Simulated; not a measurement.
# Geometry relaxation, with input and output: GeMo15S32 (part 1 of 6)

The run: geometry relaxation of GeMo15S32 (defect cell, 48 atoms in the cell). Method and program: DFT PBE, scalar-relativistic, plane waves, PAW, spin-polarised.

The structure derives from an entry of the Crystallography Open Database.

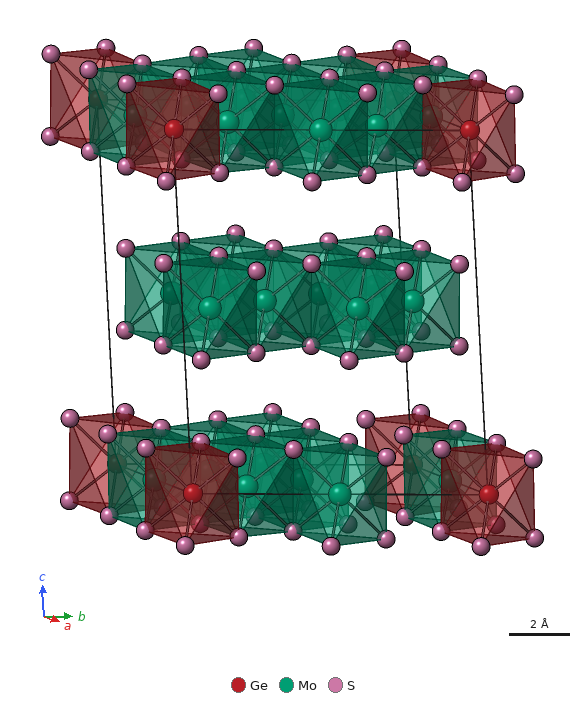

*The starting structure (polyhedral view of the cell of the calculation, seen slightly off an axis; polyhedra are completed across the faces of the cell).*

## Input file
```yaml
crystal:
  lattice:
    - [6.342, 0.0, 1.0e-06]
    - [0.0, 10.984667, 0.0]
    - [-1.5855, -0.915389, 12.229993]
  atoms:
    - { symbol: Ge, position: [0.0062402105, 0.0019930601, 0.0015912909], spin: 0.5 }
    - { symbol: Mo, position: [0.5051243875, 5.16814e-05, -0.0020614963] }
    - { symbol: Mo, position: [0.2521650441, 0.2488195801, 0.0020988377] }
    - { symbol: Mo, position: [0.375, 0.125, 0.5] }
    - { symbol: Mo, position: [0.7425077912, 0.251104113, 0.0001938108] }
    - { symbol: Mo, position: [0.875, 0.125, 0.5] }
    - { symbol: Mo, position: [0.5, 0.5, 0.0] }
    - { symbol: Mo, position: [0.625, 0.375, 0.5] }
    - { symbol: Mo, position: [0.0, 0.5, 0.0] }
    - { symbol: Mo, position: [0.125, 0.375, 0.5] }
    - { symbol: Mo, position: [0.7611947828, 0.7496950427, -0.0068872829] }
    - { symbol: Mo, position: [0.875, 0.625, 0.5] }
    - { symbol: Mo, position: [0.2491274194, 0.7515153595, -0.005195125] }
    - { symbol: Mo, position: [0.375, 0.625, 0.5] }
    - { symbol: Mo, position: [0.125, 0.875, 0.5] }
    - { symbol: Mo, position: [0.625, 0.875, 0.5] }
    - { symbol: S, position: [0.2815896769, 0.0887611126, 0.121442618], spin: 0.5 }
    - { symbol: S, position: [0.7768487697, 0.0954285735, 0.1234990013], spin: 0.5 }
    - { symbol: S, position: [0.53125, 0.34375, 0.125] }
    - { symbol: S, position: [0.65625, 0.21875, 0.625] }
    - { symbol: S, position: [0.03125, 0.34375, 0.125] }
    - { symbol: S, position: [0.15625, 0.21875, 0.625] }
    - { symbol: S, position: [0.78125, 0.59375, 0.125] }
    - { symbol: S, position: [0.90625, 0.46875, 0.625] }
    - { symbol: S, position: [0.28125, 0.59375, 0.125] }
    - { symbol: S, position: [0.40625, 0.46875, 0.625] }
    - { symbol: S, position: [0.0329735586, 0.8442841794, 0.1274289078], spin: 0.5 }
    - { symbol: S, position: [0.15625, 0.71875, 0.625] }
    - { symbol: S, position: [0.53125, 0.84375, 0.125] }
    - { symbol: S, position: [0.65625, 0.71875, 0.625] }
    - { symbol: S, position: [0.40625, 0.96875, 0.625] }
    - { symbol: S, position: [0.90625, 0.96875, 0.625] }
    - { symbol: S, position: [0.09375, 0.03125, 0.375] }
    - { symbol: S, position: [0.59375, 0.03125, 0.375] }
    - { symbol: S, position: [0.34375, 0.28125, 0.375] }
    - { symbol: S, position: [0.46875, 0.15625, 0.875] }
    - { symbol: S, position: [0.84375, 0.28125, 0.375] }
    - { symbol: S, position: [0.9746663161, 0.1570073778, 0.8797059023], spin: 0.5 }
    - { symbol: S, position: [0.59375, 0.53125, 0.375] }
    - { symbol: S, position: [0.71875, 0.40625, 0.875] }
    - { symbol: S, position: [0.09375, 0.53125, 0.375] }
    - { symbol: S, position: [0.21875, 0.40625, 0.875] }
    - { symbol: S, position: [0.84375, 0.78125, 0.375] }
    - { symbol: S, position: [0.96875, 0.65625, 0.875] }
    - { symbol: S, position: [0.34375, 0.78125, 0.375] }
    - { symbol: S, position: [0.46875, 0.65625, 0.875] }
    - { symbol: S, position: [0.2211632018, 0.9125458753, 0.8757254288], spin: 0.5 }
    - { symbol: S, position: [0.7185632941, 0.9065822228, 0.8758139984], spin: 0.5 }
magnetization:
  spin_polarized: true
basis:
  ecutwfc: 420
  fft_grid_basis: typed
kpoints:
  mp_grid: { grid: [2, 1, 1] }
hamiltonian:
  xc: pbe
  pseudopotentials: { kind: paw }
scf:
  occupations: { method: gaussian, width: 0.05 }
output:
  forces: true
  stress: false
  eigenvalues: false
  bader: false
  write_density: false
  volumetric_format: npy
  populations: true
relax:
  adjacent_minimum: "off"
  max_steps: 30
  f_tol: 0.05
```

Machine: 4 threads of Arm Neoverse N1, 98 GiB of memory available, shared host.

Launched with:
```bash
dft run input.yaml --threads 4 --pin off --max-ram 10240MiB --backend cpu --events-out ev --progress --plain --runs-dir out
```

## Output
```
settings of this run that can trade accuracy for cost: output.eigenvalues: false. Do not mix this run's numbers with those of runs without the same settings; the input reference describes each key
Engine: dft, aarch64-unknown-linux-gnu
Pseudopotentials: kind: paw
Pseudopotential: Ge, paw, valence charge 14, recommended cutoff 420 eV (normal), Ge.paw
Pseudopotential: Mo, paw, valence charge 14, recommended cutoff 420 eV (normal), Mo.paw
Pseudopotential: S, paw, valence charge 6, recommended cutoff 420 eV (normal), S.paw
Functional definition: PBE
  parameter kappa = 0.804
  parameter beta = 0.06672455060314922
  exchange = pbe_x(kappa = kappa, mu = beta*pi^2/3)
  correlation = pbe_c(beta = beta)
Crystal: 48 atoms, lattice volume = 852.000 Å³
Basis set: ecut = 420 eV, 16695 PW (Γ), exchange–correlation on 90×150×180 points (8 copies of the dense FFT grid, shifted against one another)
Bands: 258, of which v1, the nominal top of the filled ones, is band 208 counted from 1 (207 counted from 0)
Symmetry: 1 space group operations
Space group: P1 (ITA 1), of the structure as read, at distance tolerance 9.5e-5 Å
Magnetic group: BNS 1.1 (UNI 1), of the structure as read, at distance tolerance 9.5e-5 Å
k-points: 2
Non-local potential: Ge, projectors of the file, l = 0: 2, l = 1: 2, l = 2: 3, l = 3: 1
Non-local potential: Mo, projectors of the file, l = 0: 3, l = 1: 2, l = 2: 2, l = 3: 1
Non-local potential: S, projectors of the file, l = 0: 2, l = 1: 2, l = 2: 2
PAW form: soft (Blöchl's): semilocal exchange-correlation on the pseudo side does not see the compensation charge
PAW one-centre angular grid: Ge, 590 points (default); XC on 64 Gauss nodes
PAW one-centre angular grid: Mo, 590 points (default); XC on 64 Gauss nodes
PAW one-centre angular grid: S, 110 points (default); XC on 64 Gauss nodes
Starting moments: Σ|m| = 3.5 μB on 7 of 48 sites
Initial wavefunctions: pseudopotential atomic-orbital guess
Functional: x = pbe(κ = 0.804, μ = 0.2195149727645171), c = pbe(β = 0.06672455060314922)
SCF iter   1: F=—  HF=-107542.181300 eV  |F-HF|=—  |Δ(HF+E_count)|=         —  Δρ=4.50e-2 (↑4.34e-2 ↓4.50e-2)  dr2=1.31e2  dr2_m=2.00e-1  M=0.896 μB ∫|m|=1.196 μB  β_m=0.30  ethr=3.10e-3  ⟨swp⟩=6.0  Hψ=3966  notcnv=0
Mixer restart at iter 1: flushing history
preconditioner: auto → Resta (q_TF=auto, 2.421 Å⁻¹)  ε∞=7.3  [insulator: Δε(μ)=0.056 eV  Ē_g=8.549 eV  σ=0.050 eV  W_gap=0.57  n_scr=208 (ndim 8)  ℏωp=21.5 eV  f_vac=0.002  D(μ)=19.74/eV (n_scr^D=118)  ε∞_Penn≈7.3]
spin=Collinear: Resta preconditioning applied to the charge; magnetization (m = ρ↑ − ρ↓) channel mixes plain (no charge-response kernel on spin).
SCF iter   2: F=—  HF=-107527.192796 eV  |F-HF|=—  |Δ(HF+E_count)|=    1.50e1  Δρ=2.31e-2 (↑2.24e-2 ↓2.31e-2)  dr2=2.83e1  dr2_m=1.10e-1  M=0.492 μB ∫|m|=0.898 μB  β_m=0.37  ethr=3.10e-3  ⟨swp⟩=3.0  Hψ=2017  notcnv=0  defer=166
SCF iter   3: F=—  HF=-107526.041287 eV  |F-HF|=—  |Δ(HF+E_count)|=    1.15e0  Δρ=1.47e-2 (↑1.35e-2 ↓1.47e-2)  dr2=2.57e1  dr2_m=6.10e-2  M=0.297 μB ∫|m|=0.662 μB  β_m=0.38  ethr=3.10e-3  ⟨swp⟩=3.0  Hψ=1632  notcnv=0  defer=162
SCF iter   4: F=—  HF=-107524.934313 eV  |F-HF|=—  |Δ(HF+E_count)|=    1.11e0  Δρ=7.99e-3 (↑7.45e-3 ↓7.99e-3)  dr2=2.86e0  dr2_m=2.48e-2  M=0.361 μB ∫|m|=0.523 μB  β_m=0.65  ethr=3.10e-3  ⟨swp⟩=3.2  Hψ=1069  notcnv=0  defer=162
SCF iter   5: F=—  HF=-107525.276516 eV  |F-HF|=—  |Δ(HF+E_count)|=   3.42e-1  Δρ=9.64e-3 (↑9.53e-3 ↓9.64e-3)  dr2=1.23e1  dr2_m=2.85e-3  M=0.145 μB ∫|m|=0.247 μB  β_m=0.44  ethr=6.88e-4  ⟨swp⟩=4.0  Hψ=1652  notcnv=0  defer=146  recentre
SCF iter   6: F=—  HF=-107524.720173 eV  |F-HF|=—  |Δ(HF+E_count)|=   5.56e-1  Δρ=2.35e-3 (↑2.18e-3 ↓2.35e-3)  dr2=4.03e-1  dr2_m=1.38e-3  M=0.107 μB ∫|m|=0.200 μB  β_m=0.53  ethr=6.88e-4  ⟨swp⟩=2.5  Hψ=1362  notcnv=0  defer=146
SCF iter   7: F=—  HF=-107524.713711 eV  |F-HF|=—  |Δ(HF+E_count)|=         —  Δρ=1.50e-3 (↑1.50e-3 ↓1.45e-3)  dr2=2.10e-1  dr2_m=5.29e-4  M=0.060 μB ∫|m|=0.116 μB  β_m=0.53  ethr=9.69e-5  ⟨swp⟩=2.5  Hψ=1374  notcnv=0  defer=146
SCF iter   8: F=—  HF=-107524.727422 eV  |F-HF|=—  |Δ(HF+E_count)|=   1.37e-2  Δρ=1.51e-3 (↑1.51e-3 ↓1.46e-3)  dr2=2.79e-1  dr2_m=6.58e-5  M=0.055 μB ∫|m|=0.082 μB  β_m=0.41  ethr=5.05e-5  ⟨swp⟩=3.0  Hψ=1306  notcnv=0  defer=146
SCF iter   9: F=—  HF=-107524.713959 eV  |F-HF|=—  |Δ(HF+E_count)|=   1.35e-2  Δρ=4.63e-4 (↑4.63e-4 ↓4.10e-4)  dr2=1.39e-2  dr2_m=7.06e-5  M=0.053 μB ∫|m|=0.079 μB  β_m=0.55  ethr=5.05e-5  ⟨swp⟩=1.5  Hψ=1116  notcnv=0  defer=148
SCF iter  10: F=—  HF=-107524.721110 eV  |F-HF|=—  |Δ(HF+E_count)|=   7.15e-3  Δρ=6.72e-4 (↑6.72e-4 ↓6.56e-4)  dr2=3.82e-2  dr2_m=1.64e-5  M=0.051 μB ∫|m|=0.065 μB  β_m=0.55  ethr=3.33e-6  ⟨swp⟩=2.0  Hψ=1461  notcnv=0  defer=152
SCF iter  11: F=—  HF=-107524.720510 eV  |F-HF|=—  |Δ(HF+E_count)|=   6.00e-4  Δρ=2.18e-4 (↑2.08e-4 ↓2.18e-4)  dr2=3.68e-3  dr2_m=7.74e-6  M=0.052 μB ∫|m|=0.061 μB  β_m=0.55  ethr=3.33e-6  ⟨swp⟩=2.0  Hψ=1294  notcnv=0  defer=150
SCF iter  12: F=—  HF=-107524.721169 eV  |F-HF|=—  |Δ(HF+E_count)|=   6.58e-4  Δρ=2.79e-4 (↑2.79e-4 ↓2.70e-4)  dr2=6.87e-3  dr2_m=6.20e-6  M=0.058 μB ∫|m|=0.064 μB  β_m=0.55  ethr=8.85e-7  ⟨swp⟩=2.0  Hψ=1322  notcnv=0  defer=153
SCF iter  13: F=—  HF=-107524.721069 eV  |F-HF|=—  |Δ(HF+E_count)|=   9.96e-5  Δρ=1.47e-4 (↑1.47e-4 ↓1.08e-4)  dr2=3.55e-3  dr2_m=6.35e-6  M=0.064 μB ∫|m|=0.069 μB  β_m=0.42  ethr=8.85e-7  ⟨swp⟩=2.0  Hψ=1069  notcnv=0  defer=152
SCF iter  14: F=—  HF=-107524.721009 eV  |F-HF|=—  |Δ(HF+E_count)|=   5.98e-5  Δρ=6.72e-5 (↑5.76e-5 ↓6.72e-5)  dr2=3.18e-4  dr2_m=6.70e-6  M=0.066 μB ∫|m|=0.071 μB  β_m=0.38  ethr=8.54e-7  ⟨swp⟩=1.0  Hψ=1032  notcnv=0  defer=150
SCF iter  15: F=—  HF=-107524.721053 eV  |F-HF|=—  |Δ(HF+E_count)|=   4.43e-5  Δρ=5.03e-5 (↑3.49e-5 ↓5.03e-5)  dr2=1.11e-4  dr2_m=7.35e-6  M=0.071 μB ∫|m|=0.075 μB  β_m=0.50  ethr=7.65e-8  ⟨swp⟩=1.0  Hψ=1032  notcnv=0  defer=151
SCF iter  16: F=—  HF=-107524.721123 eV  |F-HF|=—  |Δ(HF+E_count)|=   6.98e-5  Δρ=4.03e-5 (↑4.03e-5 ↓4.00e-5)  dr2=3.10e-5  dr2_m=1.00e-5  M=0.083 μB ∫|m|=0.087 μB  β_m=0.75  ethr=2.66e-8  ⟨swp⟩=2.0  Hψ=1062  notcnv=0  defer=151
SCF iter  17: F=—  HF=-107524.721160 eV  |F-HF|=—  |Δ(HF+E_count)|=   3.69e-5  Δρ=5.96e-5 (↑5.30e-5 ↓5.96e-5)  dr2=1.73e-4  dr2_m=1.60e-5  M=0.104 μB ∫|m|=0.108 μB  β_m=0.76  ethr=7.45e-9  ⟨swp⟩=2.0  Hψ=1630  notcnv=0  defer=151  recentre
SCF iter  18: F=—  HF=-107524.721178 eV  |F-HF|=—  |Δ(HF+E_count)|=   1.77e-5  Δρ=6.08e-5 (↑6.08e-5 ↓5.65e-5)  dr2=2.65e-5  dr2_m=2.51e-5  M=0.128 μB ∫|m|=0.134 μB  β_m=0.43  ethr=7.45e-9  ⟨swp⟩=2.0  Hψ=1804  notcnv=0  defer=151
SCF iter  19: F=-107524.721211 eV  HF=-107524.721256 eV  |F-HF|=4.43e-5  |Δ(HF+E_count)|=   7.78e-5  Δρ=9.25e-5 (↑9.25e-5 ↓8.47e-5)  dr2=1.05e-4  dr2_m=5.58e-5  M=0.190 μB ∫|m|=0.200 μB  β_m=0.45  ethr=6.36e-9  ⟨swp⟩=2.2  Hψ=1871  notcnv=0  defer=153  recentre
SCF iter  20: F=-107524.721268 eV  HF=-107524.721263 eV  |F-HF|=5.07e-6  |Δ(HF+E_count)|=   7.69e-6  Δρ=9.47e-5 (↑9.47e-5 ↓7.92e-5)  dr2=4.43e-5  dr2_m=5.69e-5  M=0.192 μB ∫|m|=0.201 μB  β_m=0.43  ethr=6.36e-9  ⟨swp⟩=2.0  Hψ=1462  notcnv=0  defer=151
SCF iter  21: F=-107524.721492 eV  HF=-107524.721466 eV  |F-HF|=2.57e-5  |Δ(HF+E_count)|=   2.03e-4  Δρ=1.37e-4 (↑1.37e-4 ↓1.25e-4)  dr2=8.31e-5  dr2_m=1.29e-4  M=0.292 μB ∫|m|=0.309 μB  β_m=0.53  ethr=6.36e-9  ⟨swp⟩=3.0  Hψ=1874  notcnv=0  defer=152
SCF iter  22: F=-107524.722062 eV  HF=-107524.722093 eV  |F-HF|=3.09e-5  |Δ(HF+E_count)|=   6.27e-4  Δρ=2.22e-4 (↑1.91e-4 ↓2.22e-4)  dr2=3.09e-4  dr2_m=3.22e-4  M=0.489 μB ∫|m|=0.520 μB  β_m=0.59  ethr=6.36e-9  ⟨swp⟩=3.0  Hψ=2433  notcnv=0  defer=152
SCF iter  23: F=-107524.724209 eV  HF=-107524.723991 eV  |F-HF|=2.19e-4  |Δ(HF+E_count)|=   1.90e-3  Δρ=3.19e-4 (↑3.19e-4 ↓2.85e-4)  dr2=3.62e-4  dr2_m=6.82e-4  M=0.851 μB ∫|m|=0.911 μB  β_m=0.64  ethr=6.36e-9  ⟨swp⟩=3.5  Hψ=2701  notcnv=0  defer=152
SCF iter  24: F=-107524.724163 eV  HF=-107524.727613 eV  |F-HF|=3.45e-3  |Δ(HF+E_count)|=   3.62e-3  Δρ=2.94e-4 (↑2.94e-4 ↓2.90e-4)  dr2=4.08e-3  dr2_m=4.38e-4  M=1.396 μB ∫|m|=1.508 μB  β_m=0.95  ethr=6.36e-9  ⟨swp⟩=4.0  Hψ=2999  notcnv=0  defer=156  recentre
SCF iter  25: F=-107524.720548 eV  HF=-107524.721572 eV  |F-HF|=1.02e-3  |Δ(HF+E_count)|=   6.04e-3  Δρ=1.87e-4 (↑1.29e-4 ↓1.87e-4)  dr2=1.18e-3  dr2_m=1.49e-4  M=0.324 μB ∫|m|=0.342 μB  β_m=0.95  ethr=6.36e-9  ⟨swp⟩=4.0  Hψ=3185  notcnv=0  defer=150  recentre
SCF iter  26: F=-107524.722864 eV  HF=-107524.723831 eV  |F-HF|=9.68e-4  |Δ(HF+E_count)|=   2.26e-3  Δρ=3.39e-4 (↑2.67e-4 ↓3.39e-4)  dr2=1.54e-3  dr2_m=6.66e-4  M=0.824 μB ∫|m|=0.879 μB  β_m=0.95  ethr=6.36e-9  ⟨swp⟩=3.8  Hψ=2740  notcnv=0  defer=153  recentre
SCF iter  27: F=-107524.722664 eV  HF=-107524.727977 eV  |F-HF|=5.31e-3  |Δ(HF+E_count)|=   4.15e-3  Δρ=3.63e-4 (↑3.13e-4 ↓3.63e-4)  dr2=5.99e-3  dr2_m=5.19e-4  M=1.351 μB ∫|m|=1.445 μB  β_m=0.35  ethr=6.36e-9  ⟨swp⟩=4.0  Hψ=2977  notcnv=0  defer=157  recentre
SCF iter  28: F=-107524.724479 eV  HF=-107524.725948 eV  |F-HF|=1.47e-3  |Δ(HF+E_count)|=   2.03e-3  Δρ=3.47e-4 (↑3.47e-4 ↓3.20e-4)  dr2=2.16e-3  dr2_m=7.26e-4  M=1.120 μB ∫|m|=1.199 μB  β_m=0.24  ethr=6.36e-9  ⟨swp⟩=3.8  Hψ=2679  notcnv=0  defer=155
SCF iter  29: F=-107524.726619 eV  HF=-107524.727553 eV  |F-HF|=9.34e-4  |Δ(HF+E_count)|=   1.61e-3  Δρ=3.01e-4 (↑3.01e-4 ↓2.59e-4)  dr2=1.44e-3  dr2_m=5.19e-4  M=1.347 μB ∫|m|=1.444 μB  β_m=0.81  ethr=6.36e-9  ⟨swp⟩=3.0  Hψ=2647  notcnv=0  defer=155
SCF iter  30: F=-107524.724524 eV  HF=-107524.728764 eV  |F-HF|=4.24e-3  |Δ(HF+E_count)|=   1.21e-3  Δρ=2.96e-4 (↑2.96e-4 ↓2.37e-4)  dr2=4.67e-3  dr2_m=3.37e-4  M=1.472 μB ∫|m|=1.572 μB  β_m=0.81  ethr=6.36e-9  ⟨swp⟩=3.8  Hψ=2701  notcnv=0  defer=157  recentre
SCF iter  31: F=-107524.710298 eV  HF=-107524.729528 eV  |F-HF|=1.92e-2  |Δ(HF+E_count)|=   7.64e-4  Δρ=3.74e-4 (↑3.74e-4 ↓2.34e-4)  dr2=1.98e-2  dr2_m=2.03e-4  M=1.587 μB ∫|m|=1.712 μB  β_m=0.60  ethr=6.36e-9  ⟨swp⟩=3.5  Hψ=2701  notcnv=0  defer=157  recentre
SCF iter  32: F=-107524.724996 eV  HF=-107524.729359 eV  |F-HF|=4.36e-3  |Δ(HF+E_count)|=   1.69e-4  Δρ=2.27e-4 (↑2.27e-4 ↓1.78e-4)  dr2=4.60e-3  dr2_m=8.13e-5  M=1.628 μB ∫|m|=1.750 μB  β_m=0.17  ethr=6.36e-9  ⟨swp⟩=3.2  Hψ=2262  notcnv=0  defer=156  recentre
SCF iter  33: F=-107524.728306 eV  HF=-107524.728073 eV  |F-HF|=2.33e-4  |Δ(HF+E_count)|=   1.29e-3  Δρ=2.37e-4 (↑2.23e-4 ↓2.37e-4)  dr2=1.10e-4  dr2_m=3.93e-4  M=1.416 μB ∫|m|=1.516 μB  β_m=0.30  ethr=6.36e-9  ⟨swp⟩=3.8  Hψ=2722  notcnv=0  defer=156
SCF iter  34: F=-107524.729105 eV  HF=-107524.729224 eV  |F-HF|=1.19e-4  |Δ(HF+E_count)|=   1.15e-3  Δρ=9.65e-5 (↑9.65e-5 ↓6.83e-5)  dr2=1.62e-4  dr2_m=4.12e-5  M=1.593 μB ∫|m|=1.706 μB  β_m=0.38  ethr=6.36e-9  ⟨swp⟩=4.0  Hψ=2719  notcnv=0  defer=157
SCF iter  35: F=-107524.729219 eV  HF=-107524.729263 eV  |F-HF|=4.44e-5  |Δ(HF+E_count)|=   3.97e-5  Δρ=7.26e-5 (↑6.42e-5 ↓7.26e-5)  dr2=7.81e-5  dr2_m=3.16e-5  M=1.655 μB ∫|m|=1.772 μB  β_m=0.36  ethr=6.36e-9  ⟨swp⟩=3.0  Hψ=2555  notcnv=0  defer=157
SCF iter  36: F=-107524.729306 eV  HF=-107524.729310 eV  |F-HF|=3.35e-6  |Δ(HF+E_count)|=   4.63e-5  Δρ=2.35e-5 (↑2.35e-5 ↓2.10e-5)  dr2=7.32e-6  dr2_m=3.28e-6  M=1.626 μB ∫|m|=1.739 μB  β_m=0.46  ethr=6.36e-9  ⟨swp⟩=2.8  Hψ=1890  notcnv=0  defer=157
SCF iter  37: F=-107524.729309 eV  HF=-107524.729310 eV  |F-HF|=1.08e-6  |Δ(HF+E_count)|=   7.07e-7  Δρ=2.09e-5 (↑1.84e-5 ↓2.09e-5)  dr2=3.54e-6  dr2_m=2.64e-6  M=1.618 μB ∫|m|=1.728 μB  β_m=0.51  ethr=1.76e-9  ⟨swp⟩=2.0  Hψ=1862  notcnv=0  defer=157
SCF iter  38: F=-107524.729314 eV  HF=-107524.729315 eV  |F-HF|=9.80e-7  |Δ(HF+E_count)|=   5.02e-6  Δρ=7.67e-6 (↑7.67e-6 ↓7.21e-6)  dr2=1.43e-6  dr2_m=3.01e-7  M=1.626 μB ∫|m|=1.736 μB  β_m=0.57  ethr=8.50e-10  ⟨swp⟩=2.8  Hψ=1893  notcnv=0  defer=157
SCF iter  39: F=-107524.729315 eV  HF=-107524.729315 eV  |F-HF|=1.42e-8  |Δ(HF+E_count)|=   1.31e-9  Δρ=7.45e-6 (↑7.45e-6 ↓5.04e-6)  dr2=3.27e-7  dr2_m=2.79e-7  M=1.628 μB ∫|m|=1.737 μB  β_m=0.79  ethr=3.44e-10  ⟨swp⟩=1.0  Hψ=2751  notcnv=0
SCF iter  40: F=-107524.729315 eV  HF=-107524.729316 eV  |F-HF|=7.71e-7  |Δ(HF+E_count)|=   3.79e-7  Δρ=5.90e-6 (↑5.28e-6 ↓5.90e-6)  dr2=9.67e-7  dr2_m=1.72e-7  M=1.626 μB ∫|m|=1.734 μB  ethr=7.86e-11  ⟨swp⟩=2.8  Hψ=1892  notcnv=0
at 8 of the mixer's solves, the last at iteration 28, it left a direction of its history that read negative out of its fit and stepped the other way along it
SCF 1 converged in 40 iterations: F = -107524.729315 eV  dr2 = 9.67e-7
  greatest PAW one-centre occupation: 0.999 electrons in one spin orbital (limit 2), on the Ge atom at site 0 (counted from 0), in its partial waves of l = 2
relax step   1: F+E_penalty+E_count = -107524.72931506 eV  Δ(F+E_penalty+E_count) = +0.000e0 eV  max|allowed force component| = 2.042e0 eV/Å  Δτ_max = 0.0000 Å  (40 SCF iters, dr2 threshold 6.25e-5 eV, accepted)
Initial density: handed on by an earlier stage of this run
Starting moments: Σ|m| = 3.5 μB on 7 of 48 sites; this step starts from the density that it was given
Initial wavefunctions: those handed on with the density
iter 1 solved again at ethr=6.14e-4 eV; its pass at ethr=3.10e-3 eV (dr2=2.55e0 eV) is discarded
```

Run time: the run behind this (48 atoms in its input) took 20 min (wall time) on 4 threads of Arm Neoverse N1. The machine was shared with other jobs. The program was a development build.
